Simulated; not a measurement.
**NaFeO2: which magnetic order is lowest**

Aim: find out whether NaFeO2 carries moments, and which collinear order costs least.

Program: an electronic-structure code. Level of theory: PBE with U = 4.5 eV on Fe d; plane-wave spin-polarised DFT, collinear, PAW, self-consistent single point; PAW set soft_1. Results are calculated unless marked as measured.

The database entry behind the starting cell differs from later determinations by our own check (an axis about 1.0 % short against later determinations), so it need not match the best structure at ambient conditions.

## Step 1: Set-up

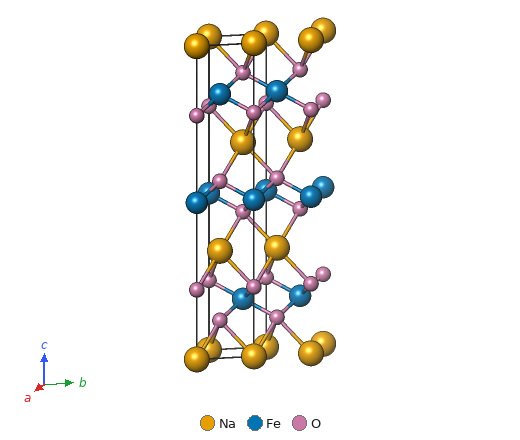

The cell as given, slightly off an axis (sodium orange, iron blue, oxygen pink). 1×2×1 cells are drawn. This picture shows the conventional cell, with its axes. Bonds to atoms that aren't drawn are left out. Some periodic images of atoms are drawn too.

## Step 2: Run 1 (ferro +)

The first start has every moment pointing the same way.

The input, input.yaml:

```yaml
crystal:
  lattice:
    - [1.5093688722, 0.8714345246, 5.311356463]
    - [-1.5093688722, 0.8714345246, 5.311356463]
    - [0.0, -1.7428690493, 5.311356463]
  atoms:
    - { symbol: Na, position: [0.0, 0.0, 0.0] }
    - { symbol: Fe, position: [0.5, 0.5, 0.5], spin: 4.0 }
    - { symbol: O, position: [0.778, 0.778, 0.778] }
    - { symbol: O, position: [0.222, 0.222, 0.222] }
magnetization:
  spin_polarized: true
kpoints:
  mp_grid: { grid: [10, 10, 10] }
hamiltonian:
  xc: pbe
  hubbard:
    sites: [{ species: Fe, l: d, u_eff: 4.5 }]
    projectors: ortho-atomic
  pseudopotentials: { kind: paw, paw: { folder: soft_1 } }
scf:
  occupations: { method: fermi_dirac, width: 0.05 }
checkpoint:
  write: ground.run
  compress: false
  write_wavefunctions: false
  write_every: 100000
```

The run is started by

```bash
> dft run input.yaml --threads 4 --pin off --max-ram 8192MiB --backend cpu --events-out ev --progress --plain --runs-dir out
```

Numbers of over 12 decimals in the logs are rounded to 6 here.

The log of the run:

```text
basis.fft_grid_basis auto: the FFT boxes are laid along the combinations [[1, 0, -1], [0, 1, -1], [0, 0, 1]] of the cell's own vectors, 3.019, 3.019 and 5.590 Å long. The dense box has 24×24×40 points. Along the cell's own vectors, as sized, it would have 40×40×40, 2.78 times as many. Of the 12 symmetry operations that the crystal satisfies within crystal.symmetry.tolerance (time reversal apart; of a slab, those that [...]
Engine: dft, x86_64-unknown-linux-gnu
Pseudopotentials: kind: paw
Pseudopotential: Na, paw, valence charge 9, recommended cutoff 420 eV (normal), soft_1/Na.paw
Pseudopotential: Fe, paw, valence charge 16, recommended cutoff 420 eV (normal), soft_1/Fe.paw
Pseudopotential: O, paw, valence charge 6, recommended cutoff 420 eV (normal), soft_1/O.paw
Functional definition: PBE
  parameter kappa = 0.804
  parameter beta = 0.066725
  exchange = pbe_x(kappa = kappa, mu = beta*pi^2/3)
  correlation = pbe_c(beta = beta)
Crystal: 4 atoms, lattice volume = 41.917 Å³
Basis set: ecut = 420 eV, 803 PW (Γ), FFT grids on a1−a3, a2−a3, a3
Bands: 25, of which v1, the nominal top of the filled ones, is band 19 counted from 1 (18 counted from 0)
Symmetry: 12 space group operations
Space group: R-3m (ITA 166), of the structure as read, at distance tolerance 3.5e-5 Å
Magnetic group: BNS 166.97 (UNI 1327), of the structure as read, at distance tolerance 3.5e-5 Å
k-points: 116 of 1000
Non-local potential: Na, projectors of the file, l = 0: 3, l = 1: 2, l = 2: 1
Non-local potential: Fe, projectors of the file, l = 0: 3, l = 1: 2, l = 2: 3, l = 3: 1
Non-local potential: O, projectors of the file, l = 0: 2, l = 1: 2, l = 2: 1
PAW form: soft (Blöchl's): semilocal exchange-correlation on the pseudo side does not see the compensation charge
PAW one-centre angular grid: Na, 110 points (default); XC on 64 Gauss nodes
PAW one-centre angular grid: Fe, 590 points (default); XC on 64 Gauss nodes
PAW one-centre angular grid: O, 110 points (default); XC on 64 Gauss nodes
Initial density: superposition of atomic densities (chi_scale 0.1, normalization cell, long waves kept (reshape's long-wave potential 0.18 eV rms))
Starting moments: Σ|m| = 4 μB on 1 of 4 sites
Initial wavefunctions: pseudopotential atomic-orbital guess
Functional: x = pbe(κ = 0.804, μ = 0.219515), c = pbe(β = 0.066725)
SCF iter   1: F=—  HF=-7099.657394 eV  |F-HF|=—  |Δ(HF+E_count)|=         —  Δρ=6.05e-2 (↑6.05e-2 ↓5.07e-2)  dr2=2.17e0  dr2_m=5.27e-1  M=4.834 μB ∫|m|=4.834 μB  β_m=1.00  ethr=3.10e-3  ⟨swp⟩=5.2  Hψ=22588  notcnv=0
preconditioner: auto → Kerker (q_TF=auto, 2.672 Å⁻¹)  [metal: Δε(μ)=0.002 eV  Ē_g=17.438 eV  σ=0.050 eV  W_gap=0.01  n_scr=16 (ndim 8)  ℏωp=29.8 eV  f_vac=0.000  D(μ)=2.14/eV (n_scr^D=22)]
spin=Collinear: Kerker preconditioning applied to the charge; magnetization (m = ρ↑ − ρ↓) channel mixes plain (no charge-response kernel on spin).
SCF iter   2: F=—  HF=-7099.508856 eV  |F-HF|=—  |Δ(HF+E_count)|=   1.49e-1  Δρ=2.94e-2 (↑2.91e-2 ↓2.94e-2)  dr2=1.24e0  dr2_m=8.45e-2  M=5.000 μB ∫|m|=5.000 μB  β_m=1.00  ethr=3.10e-3  ⟨swp⟩=2.9  Hψ=12069  notcnv=0  defer=200
preconditioner: auto → none  [insulator: Δε(μ)=0.741 eV  Ē_g=17.473 eV  σ=0.050 eV  W_gap=1.00  n_scr=16 (ndim 8)  ℏωp=29.8 eV  f_vac=0.000  D(μ)=0.00/eV (n_scr^D=0)  ε∞_Penn≈3.9]
SCF iter   3: F=—  HF=-7099.350657 eV  |F-HF|=—  |Δ(HF+E_count)|=   1.58e-1  Δρ=1.58e-2 (↑1.45e-2 ↓1.58e-2)  dr2=2.65e-1  dr2_m=5.75e-3  M=5.000 μB ∫|m|=5.000 μB  β_m=0.30  ethr=3.10e-3  ⟨swp⟩=2.6  Hψ=10308  notcnv=0  defer=200
SCF iter   4: F=—  HF=-7099.504975 eV  |F-HF|=—  |Δ(HF+E_count)|=   1.54e-1  Δρ=8.24e-3 (↑5.80e-3 ↓8.24e-3)  dr2=3.50e-2  dr2_m=4.04e-3  M=5.000 μB ∫|m|=5.000 μB  β_m=0.30  ethr=7.17e-4  ⟨swp⟩=2.4  Hψ=11640  notcnv=0  defer=194
SCF iter   5: F=—  HF=-7099.597202 eV  |F-HF|=—  |Δ(HF+E_count)|=   9.22e-2  Δρ=3.58e-3 (↑3.58e-3 ↓3.53e-3)  dr2=6.17e-3  dr2_m=1.22e-3  M=5.000 μB ∫|m|=5.000 μB  β_m=1.00  ethr=9.45e-5  ⟨swp⟩=2.5  Hψ=11060  notcnv=0  defer=192
SCF iter   6: F=—  HF=-7099.642310 eV  |F-HF|=—  |Δ(HF+E_count)|=   4.51e-2  Δρ=1.08e-3 (↑9.21e-4 ↓1.08e-3)  dr2=1.08e-3  dr2_m=4.78e-5  M=5.000 μB ∫|m|=5.000 μB  β_m=1.00  ethr=1.67e-5  ⟨swp⟩=2.0  Hψ=10396  notcnv=0  defer=192
SCF iter   7: F=—  HF=-7099.662080 eV  |F-HF|=—  |Δ(HF+E_count)|=   1.98e-2  Δρ=5.08e-4 (↑3.61e-4 ↓5.08e-4)  dr2=6.51e-5  dr2_m=4.06e-5  M=5.000 μB ∫|m|=5.000 μB  β_m=0.30  ethr=2.93e-6  ⟨swp⟩=2.0  Hψ=8837  notcnv=0  defer=192
SCF iter   8: F=—  HF=-7099.672666 eV  |F-HF|=—  |Δ(HF+E_count)|=   1.06e-2  Δρ=4.53e-4 (↑2.20e-4 ↓4.53e-4)  dr2=1.56e-5  dr2_m=4.09e-5  M=5.000 μB ∫|m|=5.000 μB  β_m=0.30  ethr=1.76e-7  ⟨swp⟩=2.0  Hψ=10014  notcnv=0  defer=192
Mixer restart at iter 8: flushing history
spin-set hold released at iteration 8 (site moments contracting): the magnetisation degrees of freedom join the quasi-Newton model from the next iteration; the mixer history was flushed
SCF iter   9: F=—  HF=-7099.677997 eV  |F-HF|=—  |Δ(HF+E_count)|=   5.33e-3  Δρ=3.67e-4 (↑2.62e-4 ↓3.67e-4)  dr2=6.16e-6  dr2_m=3.41e-5  M=5.000 μB ∫|m|=5.000 μB  β_m=0.65  ethr=4.23e-8  ⟨swp⟩=2.0  Hψ=9886  notcnv=0  defer=192
SCF iter  10: F=—  HF=-7099.683654 eV  |F-HF|=—  |Δ(HF+E_count)|=   5.66e-3  Δρ=6.60e-4 (↑1.93e-4 ↓6.60e-4)  dr2=2.42e-4  dr2_m=2.42e-5  M=5.000 μB ∫|m|=5.000 μB  β_m=0.54  ethr=1.66e-8  ⟨swp⟩=3.1  Hψ=13432  notcnv=0  defer=192
SCF iter  11: F=—  HF=-7099.683611 eV  |F-HF|=—  |Δ(HF+E_count)|=   4.27e-5  Δρ=1.48e-4 (↑1.40e-4 ↓1.48e-4)  dr2=6.59e-6  dr2_m=5.12e-6  M=5.000 μB ∫|m|=5.000 μB  β_m=0.67  ethr=1.66e-8  ⟨swp⟩=2.8  Hψ=10538  notcnv=0  defer=192
SCF iter  12: F=—  HF=-7099.683624 eV  |F-HF|=—  |Δ(HF+E_count)|=   1.34e-5  Δρ=1.29e-4 (↑6.01e-5 ↓1.29e-4)  dr2=6.45e-6  dr2_m=2.20e-6  M=5.000 μB ∫|m|=5.000 μB  β_m=0.78  ethr=1.66e-8  ⟨swp⟩=2.0  Hψ=10125  notcnv=0  defer=192
SCF iter  13: F=—  HF=-7099.683627 eV  |F-HF|=—  |Δ(HF+E_count)|=   2.36e-6  Δρ=6.48e-5 (↑5.12e-5 ↓6.48e-5)  dr2=4.78e-6  dr2_m=1.38e-7  M=5.000 μB ∫|m|=5.000 μB  β_m=0.61  ethr=1.66e-8  ⟨swp⟩=2.0  Hψ=9765  notcnv=0  defer=192
iter 14 met the thresholds in force, and the SCF goes on: an eigenvalue changes by 0.63 meV, over its tolerance of 0.50 meV (output.eigenvalues, Limitations)
SCF iter  14: F=-7099.683625 eV  HF=-7099.683626 eV  |F-HF|=3.87e-8  |Δ(HF+E_count)|=   1.29e-6  Δρ=1.35e-5 (↑6.92e-6 ↓1.35e-5)  dr2=5.94e-8  dr2_m=2.79e-8  M=5.000 μB ∫|m|=5.000 μB  β_m=0.74  ethr=2.70e-10  ⟨swp⟩=1.9  Hψ=15768  notcnv=0
SCF iter  15: F=-7099.683625 eV  HF=-7099.683626 eV  |F-HF|=5.64e-9  |Δ(HF+E_count)|=   2.19e-9  Δρ=3.63e-6 (↑1.11e-6 ↓3.63e-6)  dr2=6.10e-9  dr2_m=1.18e-9  M=5.000 μB ∫|m|=5.000 μB  ethr=1.61e-10  ⟨swp⟩=1.0  Hψ=14524  notcnv=0
SCF 1 converged in 15 iterations: F = -7099.683625 eV  dr2 = 6.10e-9
  greatest PAW one-centre occupation: 1.001 electrons in one spin orbital (limit 2), on the Fe atom at site 1 (counted from 0), in its partial waves of l = 1
SCF converged after 15 iterations
an eigenvalue changed by more than its tolerance at an iteration that met the thresholds in force, so the SCF went on 1 time: the last check found none over its tolerance
Magnetization: 5.0000 μB (21.0000 up, 16.0000 down)
Absolute magnetization: 5.0004 μB (∫|ρ↑−ρ↓|, with the PAW one-centre terms)
Spin contamination: 0.0037 ħ² per cell (⟨S²⟩ above its minimum at these occupations)
Per-site moments (μB) at R_I (Å): [(0.010044, 1.025844), (3.888307, 0.805692), (0.298929, 0.805692), (0.298929, 0.805692)]
Free energy (F): -7099.683625 eV
Harris-Foulkes:  -7099.683626 eV  (|F-HF|=5.64e-9)
Internal energy: -7099.683625 eV  (E = F + TS)
E sigma→0 (E₀):  -7099.683625 eV
Entropy (-TS):   -0.000000 eV (-0.000 meV/atom)
Fermi energy:    10.684612 eV
--- Per-component energies (eV) ---
  E_band       = -532.028599
  E_kinetic    = 775.985895
  E_local      = -4966.984309  (includes V_loc(G=0)·N_el)
  E_nonlocal   = 674.642620
  E_hartree    = 1935.048141
  E_xc         = -291.347698
  E_vxc        = -373.087899  (∫ρ·V_xc dr)
  E_hubbard    = 1.530803  (on-site DFT+U / exact-exchange correction)
  E_vhub       = -10.117708  (the Hubbard potential's part of the band-sum identity)
  E_paw        = -1997.858891  (= ΣΔE_a)
  E_vpaw       = -502.561935  (= ΣTr[D̂ρ^β])
  E_aug_tail   = 0.000498  (compensation charges beyond the density's cutoff)
  E_ewald      = -3230.700684
  E_smearing   = -0.000000  (= −TS)
  E_closure    = -0.000000  (closes the sum)
  Σ components = -7099.683625   (vs F -7099.683625, Δ=0.00e0)
Occupation matrices written to <dir>
```

The job ended after 4 s (4 threads of Intel Xeon Platinum 8488C (Sapphire Rapids), shared host; peak memory 0.53 GiB).

Site moment by atom:

```tsv
atom	site moment (μB)
Na1	0.01
Fe2	3.89
O3	0.30
O4	0.30
```

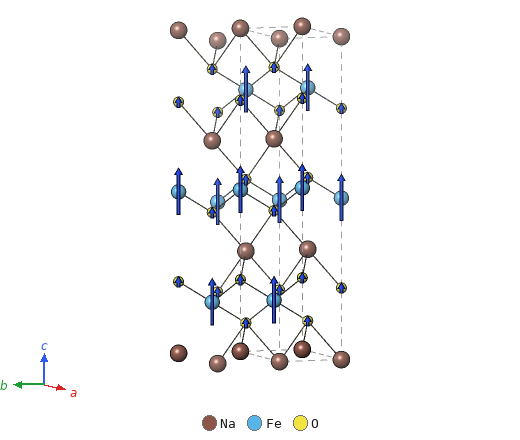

Site moment as arrows, the longest 3.89 μB. Up and down stand for the sign. Arrows give size and sign along the axis of quantisation, drawn up and down the page. Each arrow also spans its atom, so small moments look longer than they are. Bonds to atoms that aren't drawn are left out. 1×2×1 conventional cells are drawn. Some periodic images of atoms are drawn too.

The run ends ferromagnetic, with moments up to 3.89 μB.

## Step 3: Order 2, typed as antiferro q=(0,1/2,1/2) +−

Wavevectors q are in fractions of the reciprocal vectors of the first cell as typed.

Opposed moments come next; the k mesh has the same density, so that energies compare.

The shells start from the occupation matrices of the lowest run so far, in the hope that the orders share one orbital state.

This order needs a doubled cell of 8 atoms.

The input, input.yaml:

```yaml
crystal:
  lattice:
    - [1.5093688722, 0.8714345246, 5.311356463]
    - [-3.0187377444, 1.7428690492, 10.622712926]
    - [-1.5093688722, -0.8714345247, 10.622712926]
  atoms:
    - { symbol: Na, position: [0.0, 0.0, 0.0] }
    - { symbol: Na, position: [0.0, 0.5, 0.0] }
    - { symbol: Fe, position: [0.5, 0.0, 0.5], spin: 4.0 }
    - { symbol: Fe, position: [0.5, 0.5, 0.5], spin: -4.0 }
    - { symbol: O, position: [0.778, 0.0, 0.778] }
    - { symbol: O, position: [0.778, 0.5, 0.778] }
    - { symbol: O, position: [0.222, 0.0, 0.222] }
    - { symbol: O, position: [0.222, 0.5, 0.222] }
magnetization:
  spin_polarized: true
kpoints:
  mp_grid: { grid: [10, 5, 10] }
hamiltonian:
  xc: pbe
  hubbard:
    occupation_matrices:
      a1_more:
        matrix:
          - [0.9965, 0.0, 0.0, 0.0, 0.0]
          - [0.0, 0.9963, 0.0, 0.0, 0.0018]
          - [0.0, 0.0, 0.9963, 0.0018, 0.0]
          - [0.0, 0.0, 0.0018, 0.9959, 0.0]
          - [0.0, 0.0018, 0.0, 0.0, 0.9959]
      a1_less:
        matrix:
          - [0.0871, 0.0, 0.0, 0.0, 0.0]
          - [0.0, 0.2104, 0.0, 0.0, -0.1119]
          - [0.0, 0.0, 0.2104, -0.1119, 0.0]
          - [0.0, 0.0, -0.1119, 0.184, 0.0]
          - [0.0, -0.1119, 0.0, 0.0, 0.184]
    sites:
      - { site: 2, l: d, u_eff: 4.5, starting_ns: [{ spin: up, occupation_matrix: a1_more }, { spin: down, occupation_matrix: a1_less }] }
      - { site: 3, l: d, u_eff: 4.5, starting_ns: [{ spin: up, occupation_matrix: a1_less }, { spin: down, occupation_matrix: a1_more }] }
    projectors: ortho-atomic
  pseudopotentials: { kind: paw, paw: { folder: soft_1 } }
scf:
  occupations: { method: fermi_dirac, width: 0.05 }
  lower_state_search: "off"
checkpoint:
  write: ground.run
  compress: false
  write_wavefunctions: false
  write_every: 100000
```

The log of the run:

```text
[...]
Crystal: 8 atoms, lattice volume = 83.833 Å³
Basis set: ecut = 420 eV, 1631 PW (Γ), FFT grids on a1, a2−a3, −2a1+a3
Bands: 50, of which v1, the nominal top of the filled ones, is band 37 counted from 1 (36 counted from 0)
Symmetry: 4 space group operations
[...]
k-points: 156 of 500
[...]
Starting moments: Σ|m| = 8 μB on 2 of 8 sites
Starting magnetic order: antiferromagnet; a translation exchanges its spin sublattices: spin-degenerate at every k-point
[...]
SCF iter   1: F=—  HF=-14199.998250 eV  |F-HF|=—  |Δ(HF+E_count)|=         —  Δρ=5.20e-2 (↑5.20e-2 ↓5.20e-2)  dr2=4.71e0  dr2_m=5.75e-1  M=0.000 μB ∫|m|=8.473 μB  β_m=1.00  ethr=3.10e-3  ⟨swp⟩=5.9  Hψ=27153  notcnv=0  defer=79
[...]
spin=Collinear: Resta preconditioning applied to the charge; magnetization (m = ρ↑ − ρ↓) channel mixes plain (no charge-response kernel on spin).
SCF iter   2: F=—  HF=-14199.363363 eV  |F-HF|=—  |Δ(HF+E_count)|=   6.35e-1  Δρ=2.85e-2 (↑2.85e-2 ↓2.85e-2)  dr2=2.05e0  dr2_m=1.86e-1  M=0.000 μB ∫|m|=8.930 μB  β_m=1.00  ethr=3.10e-3  ⟨swp⟩=2.5  Hψ=15026  notcnv=0  defer=701
[...]
SCF iter  10: F=—  HF=-14199.569460 eV  |F-HF|=—  |Δ(HF+E_count)|=   3.11e-3  Δρ=1.21e-4 (↑1.21e-4 ↓1.21e-4)  dr2=2.28e-5  dr2_m=5.43e-6  M=0.000 μB ∫|m|=8.906 μB  β_m=0.30  ethr=3.84e-8  ⟨swp⟩=2.0  Hψ=12586  notcnv=0  defer=1005
[...]
spin-set hold released at iteration 10 (settled: charge residual and site-moment steps within their bounds): the magnetisation degrees of freedom join the quasi-Newton model from the next iteration; the mixer history was flushed
SCF iter  11: F=—  HF=-14199.571162 eV  |F-HF|=—  |Δ(HF+E_count)|=   1.70e-3  Δρ=1.06e-4 (↑1.06e-4 ↓1.06e-4)  dr2=8.72e-6  dr2_m=6.39e-6  M=0.000 μB ∫|m|=8.906 μB  β_m=0.65  ethr=3.08e-8  ⟨swp⟩=2.0  Hψ=12566  notcnv=0  defer=1005
[...]
SCF iter  15: F=-14199.572846 eV  HF=-14199.572846 eV  |F-HF|=3.23e-8  |Δ(HF+E_count)|=   2.24e-7  Δρ=7.67e-6 (↑7.67e-6 ↓7.67e-6)  dr2=7.59e-8  dr2_m=1.65e-8  M=0.000 μB ∫|m|=8.908 μB  ethr=1.35e-10  ⟨swp⟩=3.0  Hψ=16212  notcnv=0
SCF 1 converged in 15 iterations: F = -14199.572846 eV  dr2 = 7.59e-8
[...]
SCF converged after 15 iterations
Magnetization: 0.0000 μB (37.0000 up, 37.0000 down)
Absolute magnetization: 8.9187 μB (∫|ρ↑−ρ↓|, with the PAW one-centre terms)
[...]
Per-site moments (μB) at R_I (Å): [(0.010061, 1.025844), (-0.010061, 1.025844), (3.829222, 0.805692), (-3.829222, 0.805692), (-0.085021, 0.805692), (0.085021, 0.805692), (-0.085021, 0.805692), (0.085021, 0.805692)]
Free energy (F): -14199.572846 eV
[...]
Internal energy: -14199.572846 eV  (E = F + TS)
E sigma→0 (E₀):  -14199.572846 eV
Entropy (-TS):   -0.000000 eV (-0.000 meV/atom)
Fermi energy:    10.737633 eV
[...]
--- Specified on-site occupations, and those of the state reported ---
  electrons in the specified blocks: 11.7136 specified, 11.7821 found
  site 2 (l=d) ↓: largest change of an orbital's occupation 0.0289; electrons 0.8759 specified, 0.9202 found; spectral distance 0.0366
  site 3 (l=d) ↑: largest change of an orbital's occupation 0.0289; electrons 0.8759 specified, 0.9202 found; spectral distance 0.0366
[...]
Occupation matrices written to <dir>
```

Run time: 10 s. Hardware: 4 threads; peak memory 1.2 GiB.

Site moment by atom:

```tsv
atom	site moment (μB)
Na1	0.01
Na2	-0.01
Fe3	3.83
Fe4	-3.83
O5	-0.09
O6	0.09
O7	-0.09
O8	0.09
```

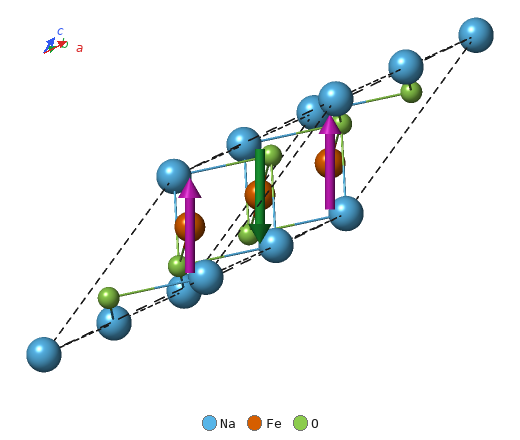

Site moment as arrows, the longest 3.83 μB. Up and down stand for the sign. Arrows give size and sign along the axis of quantisation, drawn up and down the page. The two directions have two colours. Bonds to atoms that aren't drawn are left out. Some periodic images of atoms are drawn too.

The run ends antiferromagnetic, with moments up to 3.83 μB, 25.7 meV an atom below the first run in free energy.

## Step 4: Order 3, typed as antiferro q=(0,0,1/2) +−

The density is converged from the given moments; the state reached depends on that start.

To compare like with like, the orbital state of the lowest run so far is carried over.

This order needs a doubled cell of 8 atoms.

This run holds the same structure in another cell (b 11.180 → 5.590 Å, c 10.765 → 11.180 Å, α 15.7 → 31.3°, β 27.5 → 31.3°).

The input, input.yaml:

```yaml
crystal:
  lattice:
    - [1.5093688722, 0.8714345246, 5.311356463]
    - [-1.5093688722, 0.8714345246, 5.311356463]
    - [0.0, -3.4857380986, 10.622712926]
  atoms:
    - { symbol: Na, position: [0.0, 0.0, 0.0] }
    - { symbol: Na, position: [0.0, 0.0, 0.5] }
    - { symbol: Fe, position: [0.5, 0.5, 0.25], spin: 4.0 }
    - { symbol: Fe, position: [0.5, 0.5, 0.75], spin: -4.0 }
    - { symbol: O, position: [0.778, 0.778, 0.389] }
    - { symbol: O, position: [0.778, 0.778, 0.889] }
    - { symbol: O, position: [0.222, 0.222, 0.111] }
    - { symbol: O, position: [0.222, 0.222, 0.611] }
magnetization:
  spin_polarized: true
kpoints:
  mp_grid: { grid: [10, 10, 5] }
hamiltonian:
  xc: pbe
  hubbard:
    occupation_matrices:
      a1_more:
        matrix:
          - [0.9959, 0.0001, 0.0001, 0.0001, 0.0001]
          - [0.0001, 0.9935, 0.001, -0.0004, 0.0036]
          - [0.0001, 0.001, 0.9924, 0.0042, -0.0004]
          - [0.0001, -0.0004, 0.0042, 0.9944, 0.0002]
          - [0.0001, 0.0036, -0.0004, 0.0002, 0.9946]
      a1_less:
        matrix:
          - [0.1071, -0.0047, -0.0027, -0.0043, -0.0074]
          - [-0.0047, 0.2143, -0.0105, -0.0029, -0.105]
          - [-0.0027, -0.0105, 0.2264, -0.1017, -0.0029]
          - [-0.0043, -0.0029, -0.1017, 0.1893, -0.0054]
          - [-0.0074, -0.105, -0.0029, -0.0054, 0.1831]
    sites:
      - { site: 2, l: d, u_eff: 4.5, starting_ns: [{ spin: up, occupation_matrix: a1_more }, { spin: down, occupation_matrix: a1_less }] }
      - { site: 3, l: d, u_eff: 4.5, starting_ns: [{ spin: up, occupation_matrix: a1_less }, { spin: down, occupation_matrix: a1_more }] }
    projectors: ortho-atomic
  pseudopotentials: { kind: paw, paw: { folder: soft_1 } }
scf:
  occupations: { method: fermi_dirac, width: 0.05 }
  lower_state_search: "off"
checkpoint:
  write: ground.run
  compress: false
  write_wavefunctions: false
  write_every: 100000
```

The log of the run:

```text
Warning: crystal.symmetry: narrowed to the stabiliser of the occupation matrices — unitary ops 4 → 2, anti-unitary 4 → 2; lowered by the specified shells (site 2, l: d), (site 3, l: d); largest admitted image defect 4.4e-16, smallest excluded 2.1e-2 — at a splitting's scale: the group the occupation matrices' own texture admits
[...]
Crystal: 8 atoms, lattice volume = 83.833 Å³
[...]
Free energy (F): -14199.574564 eV
[...]
Internal energy: -14199.574564 eV  (E = F + TS)
E sigma→0 (E₀):  -14199.574564 eV
Entropy (-TS):   -0.000000 eV (-0.000 meV/atom)
Fermi energy:    10.739242 eV
[...]
--- Specified on-site occupations, and those of the state reported ---
  electrons in the specified blocks: 11.7820 specified, 11.7822 found
[...]
Occupation matrices written to <dir>
[key lines of the parts left out:]
SCF converged after 15 iterations
Magnetization: 0.0000 μB (37.0000 up, 37.0000 down)
```

It took 15 s on 4 threads; peak memory 1.6 GiB.

Site moment by atom:

```tsv
atom	site moment (μB)
Na1	0.00
Na2	0.00
Fe3	3.83
Fe4	-3.83
O5	0.08
O6	-0.08
O7	0.08
O8	-0.08
```

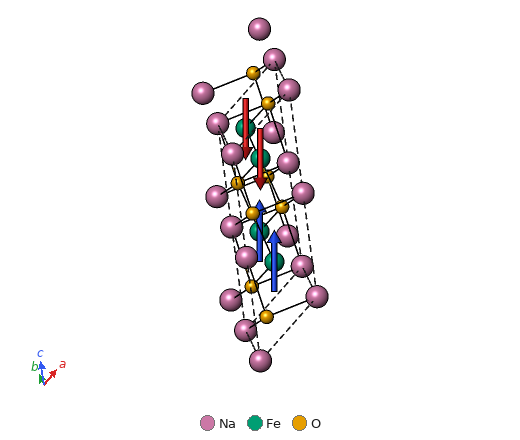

Site moment as arrows, the longest 3.83 μB. Up and down stand for the sign. Arrows give size and sign along the axis of quantisation, drawn up and down the page. The two directions have two colours. Bonds to atoms that aren't drawn are left out. 1×2×1 cells are drawn. Some periodic images of atoms are drawn too.

The run ends antiferromagnetic, with moments up to 3.83 μB, 25.9 meV an atom below the first run in free energy.

(Continued in part 2 of 2.)

[Logs and program files are shortened in this print: banners, set-up blocks, solver, clock and traceback lines can be left out without a mark of their own.]

[Logs are printed without paths, hosts, clocks, repeated set-up lines and the standing remarks that a program may print on its own settings, such as how far it seeks lower states.]

[Hosts, paths, dates, database ids (printed as entryN), source tags and the programs' standing remarks are cut or masked in the printed files.]

[Where a cell is said to come from a database of computed structures, the database is the Materials Project.]
